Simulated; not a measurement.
## Band extrema and thermoelectric coefficients of Bi2Se3 (Paraguanajuatite)

Wanted: the gap, valleys, effective masses and constant-relaxation-time transport of Bi2Se3 (Paraguanajuatite).

Main program and level: unnamed code; DFT PBEsol, scalar-relativistic, plane waves, PAW.

Experimental background.

“Pb induces superconductivity in Bi2Se3 analyzed by point contact spectroscopy” (2016, arxiv:1512.09098) reports for Bi2Se3, rhombohedral, quintuple-layer structure, by X-ray diffraction, Le Bail fit (single crystal grown from the melt, annealed at 630 C and water quenched): lattice constant a (a, hexagonal setting) 4.1265 ± 0.0001 Å [measurement temperature not stated in the passage; Le Bail fit]; lattice constant c (c, hexagonal setting) 28.6349 ± 0.0002 Å [measurement temperature not stated in the passage; Le Bail fit].

For Bi2Se3, rhombohedral alpha (bulk crystal), “Pressure-induced phase transition in Bi2Se3 at 3 GPa: electronic topological transition or not?” (2016, arxiv:1602.05854) quotes earlier work: band gap (bulk band gap, quoted from earlier experiment) about 0.35 eV [literature value quoted in passing; method, temperature and doping not given].

“Nuclear magnetic resonance as a probe of electronic states of Bi2Se3” (2013, arxiv:1304.6768) quotes from earlier work for Bi2Se3, rhombohedral tetradymite type (quoted from earlier work): effective mass (conduction electron effective mass from ARPES) 0.19 m0 [literature ARPES value used as input to the Pauli susceptibility; sample doping and …].

## 1. The structure

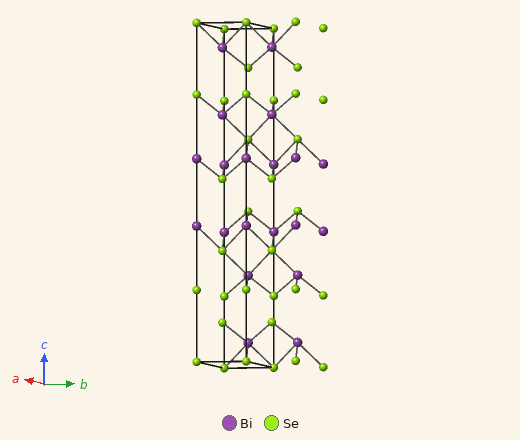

Start, viewed from a free direction; bismuth purple, selenium green. 1×2×1 cells are drawn. This picture shows the conventional cell, with its axes. Bonds to atoms that aren't drawn are left out. Some periodic images of atoms are drawn too.

## 2. A first look on a coarse mesh

A cheap first run: it tells metal from semiconductor and sets the mesh and the occupations of what follows.

Contents of input.yaml:

```yaml
crystal:
  lattice:
    - [2.0715, 1.195981, 9.545333]
    - [-2.0715, 1.195981, 9.545333]
    - [0.0, -2.391962, 9.545333]
  atoms:
    - { symbol: Bi, position: [0.4008, 0.4008, 0.4008] }
    - { symbol: Bi, position: [0.5992, 0.5992, 0.5992] }
    - { symbol: Se, position: [1.0, 0.0, 0.0] }
    - { symbol: Se, position: [0.2117, 0.2117, 0.2117] }
    - { symbol: Se, position: [0.7883, 0.7883, 0.7883] }
kpoints:
  mp_grid: { grid: [6, 6, 6] }
hamiltonian:
  xc: pbesol
scf:
  occupations: { method: gaussian, width: 0.1 }
output:
  forces: true
  stress: true
  eigenvalues: true
```

The run is started by

```
$ dft run input.yaml --threads 16 --pin off --max-ram 61440MiB --backend cuda --events-out ev --progress --plain --runs-dir out
```

Numbers of over 12 decimals in the logs are rounded to 6 here.

The program printed:

```text
basis.fft_grid_basis auto: the FFT boxes are laid along the combinations [[1, 0, -1], [0, 1, -1], [0, 0, 1]] of the cell's own vectors, 4.143, 4.143 and 9.840 Å long. The dense box has 30×30×72 points. Along the cell's own vectors, as sized, it would have 72×72×72, 5.76 times as many. Of the 12 symmetry operations that the crystal satisfies within crystal.symmetry.tolerance (time reversal apart; of a slab, those that [...]
Engine: dft, aarch64-unknown-linux-gnu
Pseudopotentials: kind: paw
Pseudopotential: Bi, paw, valence charge 15, recommended cutoff 420 eV (normal), Bi.paw
Pseudopotential: Se, paw, valence charge 16, recommended cutoff 420 eV (normal), Se.paw
Functional definition: PBEsol
  exchange = pbesol_x
  correlation = pbesol_c
device memory: the entry about to start is reckoned to put 2.6 GiB on a device that reports 182.5 GiB free
GPU FFT provider: cuFFT
GPU libraries: cuBLAS 13.8.1, cuFFT 12.4.0, cuSOLVER 12.3.2
GPU matrix products: emulated (plane waves: as basis.precision tells), large ones in fixed point in workspaces of 1.00 GiB
Crystal: 5 atoms, lattice volume = 141.890 Å³
Basis set: ecut = 420 eV, 2743 PW (Γ), FFT grids on a1−a3, a2−a3, a3, exchange–correlation on 60×60×144 points (8 copies of the dense FFT grid, shifted against one another)
Bands: 47, of which v1, the nominal top of the filled ones, is band 39 counted from 1 (38 counted from 0)
Symmetry: 12 space group operations
Space group: R-3m (ITA 166), of the structure as read, at distance tolerance 5.2e-5 Å
k-points: 32 of 216
Non-local potential: Bi, projectors of the file, l = 0: 2, l = 1: 2, l = 2: 2, l = 3: 2
Non-local potential: Se, projectors of the file, l = 0: 2, l = 1: 2, l = 2: 3, l = 3: 1
PAW form: soft (Blöchl's): semilocal exchange-correlation on the pseudo side does not see the compensation charge
PAW frozen core: Bi, regenerated for the run's functional, and the local potential with it (the file was generated under x = pbe(κ = 0.804, μ = 0.219515), c = pbe(β = 0.066725))
PAW frozen core: Se, regenerated for the run's functional, and the local potential with it (the file was generated under x = pbe(κ = 0.804, μ = 0.219515), c = pbe(β = 0.066725))
PAW one-centre angular grid: Bi, 590 points (default); XC on 64 Gauss nodes
PAW one-centre angular grid: Se, 590 points (default); XC on 64 Gauss nodes
Initial density: superposition of atomic densities (neutral atoms: chi_scale 0, normalization atom), corrected by the library's trained network
Initial wavefunctions: pseudopotential atomic-orbital guess
GPU buffer pool allocated for 64800 grid points (all kernels)
GPU transforms: local potential and band sums: pruned to the plane-wave sphere, on 27×27×72
Functional: x = pbesol(κ = 0.804, μ = 0.123457), c = pbesol(β = 0.046)
SCF iter   1: F=—  HF=-40758.521658 eV  |F-HF|=—  |Δ(HF+E_count)|=         —  Δρ=3.22e-3  dr2=3.94e-2  ethr=1.77e-3  ⟨swp⟩=9.3  Hψ=6555  notcnv=0
preconditioner: auto → Kerker (q_TF=auto, 2.469 Å⁻¹)  [metal: Δε(μ)=0.087 eV  Ē_g=9.318 eV  σ=0.100 eV  W_gap=0.46  n_scr=36 (ndim 8)  ℏωp=16.5 eV  f_vac=0.033  D(μ)=0.09/eV (n_scr^D=0)]
SCF iter   2: F=—  HF=-40758.514547 eV  |F-HF|=—  |Δ(HF+E_count)|=   7.11e-3  Δρ=1.56e-3  dr2=8.85e-3  ethr=5.05e-5  ⟨swp⟩=1.0  Hψ=1760  notcnv=0
preconditioner: auto → Resta (q_TF=auto, 2.469 Å⁻¹)  ε∞=4.1  [insulator: Δε(μ)=0.119 eV  Ē_g=9.330 eV  σ=0.100 eV  W_gap=0.60  n_scr=36 (ndim 8)  ℏωp=16.5 eV  f_vac=0.031  D(μ)=0.07/eV (n_scr^D=0)  ε∞_Penn≈4.1]
SCF iter   3: F=—  HF=-40758.513207 eV  |F-HF|=—  |Δ(HF+E_count)|=   1.34e-3  Δρ=4.72e-4  dr2=3.31e-4  ethr=1.13e-5  ⟨swp⟩=2.0  Hψ=1668  notcnv=0
automatic band count: iteration 3 solves 45 bands in place of 47: the levels show a gap, and the empty bands left out lie too high to hold charge; the band table lists the bands solved (type scf.n_extra_bands for more)
SCF iter   4: F=—  HF=-40758.513206 eV  |F-HF|=—  |Δ(HF+E_count)|=   1.03e-7  Δρ=2.00e-4  dr2=1.38e-4  ethr=4.25e-7  ⟨swp⟩=2.0  Hψ=1986  notcnv=0
SCF iter   5: F=—  HF=-40758.513208 eV  |F-HF|=—  |Δ(HF+E_count)|=   1.94e-6  Δρ=8.79e-5  dr2=2.39e-5  ethr=1.77e-7  ⟨swp⟩=2.0  Hψ=2180  notcnv=0
SCF iter   6: F=—  HF=-40758.513428 eV  |F-HF|=—  |Δ(HF+E_count)|=   2.20e-4  Δρ=2.35e-5  dr2=1.08e-6  ethr=3.06e-8  ⟨swp⟩=2.0  Hψ=2361  notcnv=0
SCF iter   7: F=—  HF=-40758.513429 eV  |F-HF|=—  |Δ(HF+E_count)|=   8.47e-7  Δρ=9.13e-6  dr2=1.66e-7  ethr=1.39e-9  ⟨swp⟩=2.0  Hψ=2689  notcnv=0
SCF iter   8: F=-40758.513429 eV  HF=-40758.513429 eV  |F-HF|=8.16e-9  |Δ(HF+E_count)|=   1.88e-7  Δρ=2.03e-6  dr2=8.56e-9  ethr=1.28e-10  ⟨swp⟩=5.0  Hψ=5754  notcnv=0
SCF 1 converged in 8 iterations: F = -40758.513429 eV  dr2 = 8.56e-9
  greatest PAW one-centre occupation: 1.000 electrons in one spin orbital (limit 2), on the Se atom at site 4 (counted from 0), in its partial waves of l = 2
SCF converged after 8 iterations
Free energy (F): -40758.513429 eV
Harris-Foulkes:  -40758.513429 eV  (|F-HF|=8.16e-9)
Internal energy: -40758.513117 eV  (E = F + TS)
E sigma→0 (E₀):  -40758.513273 eV
Entropy (-TS):   -0.000312 eV (-0.062 meV/atom)
Fermi energy:    9.000360 eV
--- Per-component energies (eV) ---
  E_band       = -1350.736327
  E_kinetic    = 957.386488
  E_local      = -10369.140182  (includes V_loc(G=0)·N_el)
  E_nonlocal   = -650.087021
  E_hartree    = 4607.649135
  E_xc         = -611.452583
  E_vxc        = -583.336908  (∫ρ·V_xc dr)
  E_paw        = -26621.694240  (= ΣΔE_a)
  E_vpaw       = 79.143412  (= ΣTr[D̂ρ^β])
  E_aug_tail   = -0.002711  (compensation charges beyond the density's cutoff)
  E_ewald      = -8074.376860
  E_core_change = 3.204856  (= ΣΔE_core)
  E_smearing   = -0.000312  (= −TS)
  E_closure    = -0.000000  (closes the sum)
  Σ components = -40758.513429   (vs F -40758.513429, Δ=0.00e0)
--- Forces (eV/Å), atoms counted from 1 ---
  atom   1  Bi     0.00000000     0.00000000    -0.17933365
  atom   2  Bi     0.00000000    -0.00000000     0.17933365
  atom   3  Se     0.00000000     0.00000000     0.00000000
  atom   4  Se     0.00000000     0.00000000    -0.08045612
  atom   5  Se     0.00000000    -0.00000000     0.08045612
  max |Σ_I F_I| component: 2.78e-17 eV/Å
--- Stress (GPa, compression-positive) ---
       -0.359922       0.000000       0.000000
        0.000000      -0.359922      -0.000000
        0.000000      -0.000000      -0.317815
  P = ⅓ Tr σ = -0.3459 GPa (-3.459 kbar)
--- Band table (eV; the first three rows and the last of 32) ---
  k-point 0: bands = [... 35 lower, 7.0632, 7.7305, 7.7305, 8.9282, 9.0725, 10.2953, 10.2953, 11.0096, ... 2 higher]
  k-point 1: bands = [... 35 lower, 7.6238, 7.6311, 7.8305, 8.2563, 10.2434, 10.6618, 10.9866, 11.0865, ... 2 higher]
  k-point 2: bands = [... 35 lower, 6.4976, 7.4598, 7.7110, 8.3615, 9.9018, 10.9777, 11.2477, 11.9349, ... 2 higher]
  k-point 31: bands = [... 35 lower, 7.3598, 7.5609, 7.5609, 8.4544, 9.5156, 10.6084, 10.6084, 10.9418, ... 2 higher]
```

Elapsed: 2.2 s, on 1 × NVIDIA GB200 with 16 threads of Arm Neoverse V2, shared host; peak memory 1.1 GiB; 2.4 s of CPU time.

This step gave:

| Quantity | Value |
| --- | --- |
| free energy | -40758.5134 eV |
| energy at zero smearing | -40758.5133 eV |
| pressure | -0.3459 GPa |
| energy per atom | -8151.7027 eV |
| volume per atom | 28.38 Å³ |
| VBM k | 0, 0, 0 |
| CBM k | 0, 0, 0 |
| gap on the ground-state mesh | 0.1443 eV |
| direct gap on the ground-state mesh | 0.1443 eV |

Force by atom:

```
atom  x (eV/Å)  y (eV/Å)  z (eV/Å)   size
 Bi1     0.000     0.000    -0.179  0.179
 Bi2     0.000     0.000     0.179  0.179
 Se3     0.000     0.000     0.000  0.000
 Se4     0.000     0.000    -0.080  0.080
 Se5     0.000     0.000     0.080  0.080
```

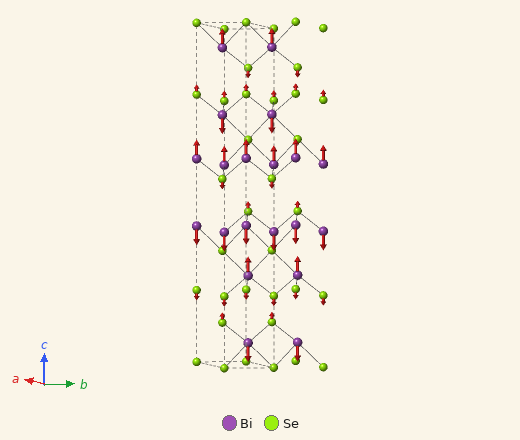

Force as arrows, the longest 0.179 eV/Å. Bonds to atoms that aren't drawn are left out. 1×2×1 conventional cells are drawn. Some periodic images of atoms are drawn too.

The cell starts near rest (-0.3 GPa), and the mesh shows a gap of 0.14 eV.

## 3. Relaxing the structure

Band edges move by tens of meV for each per cent of volume, so cell and ions are relaxed before anything is read from the bands.

input.yaml, the sections that differ from step 2:

```yaml
kpoints:
  mp_grid: { grid: [12, 12, 12] }
scf:
  occupations: { method: gaussian, width: 0.01 }
relax:
  adjacent_minimum: "off"
  f_tol: 0.005
  max_steps: 80
  cell: { stress_tol: 0.05 }
# crystal, hamiltonian, output: as in step 2
```

The program printed:

```text
[...]
Crystal: 5 atoms, lattice volume = 141.890 Å³
Basis set: ecut = 420 eV, 2743 PW (Γ), FFT grids on a1−a3, a2−a3, a3, exchange–correlation on 60×60×144 points (8 copies of the dense FFT grid, shifted against one another)
Bands: 47, of which v1, the nominal top of the filled ones, is band 39 counted from 1 (38 counted from 0)
Symmetry: 12 space group operations
[...]
k-points: 189 of 1728
[...]
SCF iter   1: F=—  HF=-40758.518385 eV  |F-HF|=—  |Δ(HF+E_count)|=         —  Δρ=3.06e-3  dr2=3.41e-2  ethr=1.77e-3  ⟨swp⟩=9.0  Hψ=39443  notcnv=0
[...]
SCF iter   2: F=—  HF=-40758.511363 eV  |F-HF|=—  |Δ(HF+E_count)|=   7.02e-3  Δρ=1.18e-3  dr2=4.11e-3  ethr=4.37e-5  ⟨swp⟩=2.9  Hψ=12831  notcnv=0  defer=378
[...]
SCF iter   8: F=-40758.511165 eV  HF=-40758.511165 eV  |F-HF|=6.99e-9  |Δ(HF+E_count)|=   2.17e-7  Δρ=1.83e-6  dr2=5.28e-9  ethr=1.28e-10  ⟨swp⟩=9.5  Hψ=38852  notcnv=0
SCF 1 converged in 8 iterations: F = -40758.511165 eV  dr2 = 5.28e-9
[...]
relax step   1: F+E_penalty+E_count = -40758.51116454 eV  Δ(F+E_penalty+E_count) = +0.000e0 eV  max|allowed force component| = 1.517e-1 eV/Å  Δτ_max = 0.0000 Å  P = -0.313 GPa  Ω = 141.890 Å³  (8 SCF iters, dr2 threshold 1.00e-7 eV, accepted)
[...]
Crystal: 5 atoms, lattice volume = 140.275 Å³
Basis set: ecut = 420 eV, 2731 PW (Γ), FFT grids on a1−a3, a2−a3, a3, exchange–correlation on 60×60×144 points (8 copies of the dense FFT grid, shifted against one another)
[...]
iter 1 solved again at ethr=7.44e-6 eV; its pass at ethr=3.10e-3 eV (dr2=5.81e-3 eV) is discarded
[...]
SCF 2 converged in 6 iterations: F = -40758.508917 eV  dr2 = 3.10e-7
[...]
relax step   2: F+E_penalty+E_count = -40758.50891705 eV  Δ(F+E_penalty+E_count) = +2.247e-3 eV  max|allowed force component| = 2.304e-1 eV/Å  Δτ_max = 0.0425 Å  P = +0.249 GPa  Ω = 140.275 Å³  energy of the carried Pulay correction = +2.296e-4 eV  (6 SCF iters, dr2 threshold 5.00e-7 eV, rejected (line search))
[...]
SCF 3 converged in 10 iterations: F = -40758.514836 eV  dr2 = 5.56e-12
relax step   3: F+E_penalty+E_count = -40758.51483593 eV  Δ(F+E_penalty+E_count) = -3.671e-3 eV  max|allowed force component| = 3.183e-3 eV/Å  Δτ_max = 0.0155 Å  P = -0.018 GPa  Ω = 140.944 Å³  energy of the carried Pulay correction = +1.342e-4 eV  (10 SCF iters, accepted)
[...]
SCF 4 converged in 5 iterations: F = -40758.514703 eV  dr2 = 7.48e-12
relax step   4: F+E_penalty+E_count = -40758.51470258 eV  Δ(F+E_penalty+E_count) = +1.334e-4 eV  max|allowed force component| = 3.202e-3 eV/Å  Δτ_max = 0.0000 Å  P = -0.017 GPa  Ω = 140.944 Å³  stress off target by 2.51e-2 GPa  SCF on the basis re-selected at this cell (its energy is not comparable with the rows above)  (5 SCF iters)
[...]
SCF converged after 5 iterations
Free energy (F): -40758.514703 eV
[...]
Internal energy: -40758.514703 eV  (E = F + TS)
E sigma→0 (E₀):  -40758.514703 eV
Fermi energy:    9.117937 eV
[...]
--- Forces (eV/Å), atoms counted from 1 ---
  atom   1  Bi     0.00000000     0.00000000    -0.00320173
  atom   2  Bi    -0.00000000    -0.00000000     0.00320173
  atom   3  Se     0.00000000     0.00000000     0.00000000
  atom   4  Se     0.00000000     0.00000000     0.00102826
  atom   5  Se    -0.00000000    -0.00000000    -0.00102826
  max |Σ_I F_I| component: 4.05e-18 eV/Å
--- Stress (GPa, compression-positive) ---
       -0.013677       0.000000      -0.000000
        0.000000      -0.013677      -0.000000
       -0.000000      -0.000000      -0.025076
  P = ⅓ Tr σ = -0.0175 GPa (-0.175 kbar)
--- Band table (eV; the first three rows and the last of 189) ---
  k-point 0: bands = [... 35 lower, 7.2060, 7.8243, 7.8243, 9.0566, 9.1793, 10.3905, 10.3905, 11.1389, ... 4 higher]
  k-point 1: bands = [... 35 lower, 7.5240, 7.6874, 7.7830, 8.6195, 9.7675, 10.6233, 10.6339, 11.3911, ... 4 higher]
  k-point 2: bands = [... 35 lower, 7.7074, 7.7275, 7.9217, 8.3552, 10.3775, 10.7750, 11.0800, 11.2179, ... 4 higher]
  k-point 188: bands = [... 35 lower, 7.4980, 7.6248, 7.6248, 8.5270, 9.6700, 10.7007, 10.7007, 11.0564, ... 4 higher]
--- Relaxed structure (3 steps of the walk, 2 accepted, 1 SCFs on fresh bases) ---
  F+E_penalty+E_count = -40758.51470258 eV   max|allowed force component| = 3.202e-3 eV/Å   (the final SCF, on the basis selected at the relaxed cell)
  cell:  # Å, volume = 140.9440 Å³
    - [2.065170, 1.192327, 9.539907]
    - [-2.065170, 1.192327, 9.539907]
    - [0, -2.384653, 9.539907]
  atoms:
    - { symbol: Bi, position: [0.400258, 0.400258, 0.400258] }
    - { symbol: Bi, position: [0.599742, 0.599742, 0.599742] }
    - { symbol: Se, position: [1.000000, -1.1102230246251565e-16, 5.551115123125783e-17] }
    - { symbol: Se, position: [0.211639, 0.211639, 0.211639] }
    - { symbol: Se, position: [0.788361, 0.788361, 0.788361] }
```

It took 5.5 s on 1 × NVIDIA GB200 with 16 threads; peak memory 1.1 GiB.

The steps of the relaxation:

```
step  energy less that of the first step (eV)  largest force component (eV/Å)  pressure (GPa)  volume (Å³)
   1                                   0.0000                          0.1517           -0.31       141.89
   2                                   0.0022                          0.2304            0.25       140.28
   3                                  -0.0037                          0.0032           -0.02       140.94
   4                                  -0.0035                          0.0032           -0.02       140.94
```

The log counts 1 steps on a newly chosen plane-wave basis, not all of them marked here; energy and pressure can jump at such steps. Relaxation step 2 was tried and not accepted.

Forces are held to the 12 operations that the run works with; a distortion that breaks them can't arise in this run.

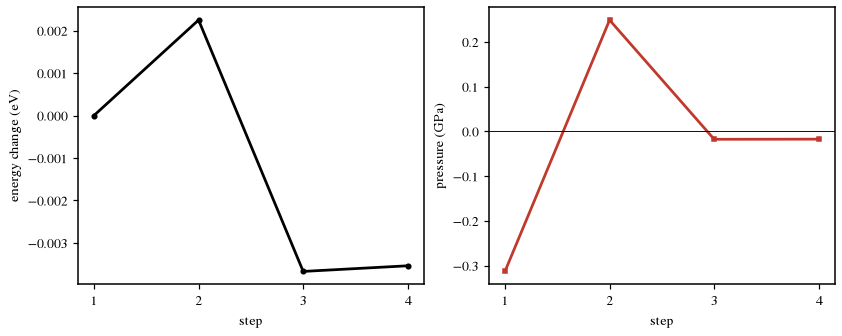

Energy and pressure along the relaxation.

```
conventional cell, symmetrised  before   after  change
                         a (Å)   4.143   4.130  -0.3 %
                         b (Å)   4.143   4.130  -0.3 %
                         c (Å)  28.636  28.620  -0.1 %
              volume (Å³/atom)   28.38   28.19  -0.7 %
```

The atoms that moved most (Å, as changes of fractional coordinates times the final cell):

```
atom     dx     dy      dz  length
 Bi1  0.000  0.000  -0.016   0.016
 Bi2  0.000  0.000   0.016   0.016
```

Numbers from this step:

```yaml
free_energy: -40758.5147 eV
pressure: -0.01748 GPa
energy_per_atom: -8151.7029 eV
volume_per_atom: 28.19 Å³
gap_on_the_ground_state_mesh: 0.1227 eV
direct_gap_on_the_ground_state_mesh: 0.1227 eV
```

The relaxation ends with a largest force component of 0.0032 eV/Å and a pressure of -0.02 GPa.

## 4. Tighter thresholds

The runs that follow take small differences, which need a base closer to rest than an ordinary relaxation gives.

input.yaml, the sections that differ from step 3:

```yaml
crystal:
  lattice:
    - [2.0651702657, 1.1923266088, 9.5399065714]
    - [-2.0651702657, 1.1923266088, 9.5399065714]
    - [0.0, -2.3846532177, 9.5399065714]
  atoms:
    - { symbol: Bi, position: [0.4002584122, 0.4002584122, 0.4002584122] }
    - { symbol: Bi, position: [0.5997415878, 0.5997415878, 0.5997415878] }
    - { symbol: Se, position: [1.0, 0.0, 0.0] }
    - { symbol: Se, position: [0.2116390562, 0.2116390562, 0.2116390562] }
    - { symbol: Se, position: [0.7883609438, 0.7883609438, 0.7883609438] }
relax:
  adjacent_minimum: "off"
  f_tol: 0.001
  max_steps: 60
  cell: { stress_tol: 0.01 }
# kpoints, hamiltonian, scf, output: as in step 3
```

The program printed:

```text
[...]
Crystal: 5 atoms, lattice volume = 140.944 Å³
Basis set: ecut = 420 eV, 2731 PW (Γ), FFT grids on a1−a3, a2−a3, a3, exchange–correlation on 60×60×144 points (8 copies of the dense FFT grid, shifted against one another)
Bands: 47, of which v1, the nominal top of the filled ones, is band 39 counted from 1 (38 counted from 0)
Symmetry: 12 space group operations
[...]
cell:  # Å, volume = 140.9126 Å³
    - [2.065109, 1.192291, 9.538354]
    - [-2.065109, 1.192291, 9.538354]
    - [0, -2.384582, 9.538354]
  atoms:
    - { symbol: Bi, position: [0.400241, 0.400241, 0.400241] }
    - { symbol: Bi, position: [0.599759, 0.599759, 0.599759] }
    - { symbol: Se, position: [1.0, 0.0, 0.0] }
    - { symbol: Se, position: [0.211649, 0.211649, 0.211649] }
    - { symbol: Se, position: [0.788351, 0.788351, 0.788351] }
[key lines of the parts left out:]
SCF converged after 4 iterations
Free energy (F): -40758.514707 eV
Fermi energy:    9.120732 eV
P = ⅓ Tr σ = -0.0013 GPa (-0.013 kbar)
```

It took 6.8 s on 1 × NVIDIA GB200 with 16 threads; peak memory 1.2 GiB; 23 s of CPU time.

Little changed from the start: no atom moved by 0.005 Å and no cell edge by 0.1 %.

This step gave:

* pressure: -0.001330 GPa
* volume per atom: 28.18 Å³
* gap on the ground-state mesh: 0.1219 eV
* direct gap on the ground-state mesh: 0.1219 eV

Between step 3 and this run (other force threshold) the value for the gap on the ground-state mesh moves from 0.123 eV to 0.122 eV.

(Part 1 of 3 ends here.)

[Launcher and loader lines and one remark on files are left out of these logs.]

[Logs are printed without paths, hosts, clocks, repeated set-up lines and the standing remarks that a program may print on its own settings, such as how far it seeks lower states.]

[Hosts, paths, dates, database ids (printed as entryN), source tags and the programs' standing remarks are cut or masked in the printed files.]
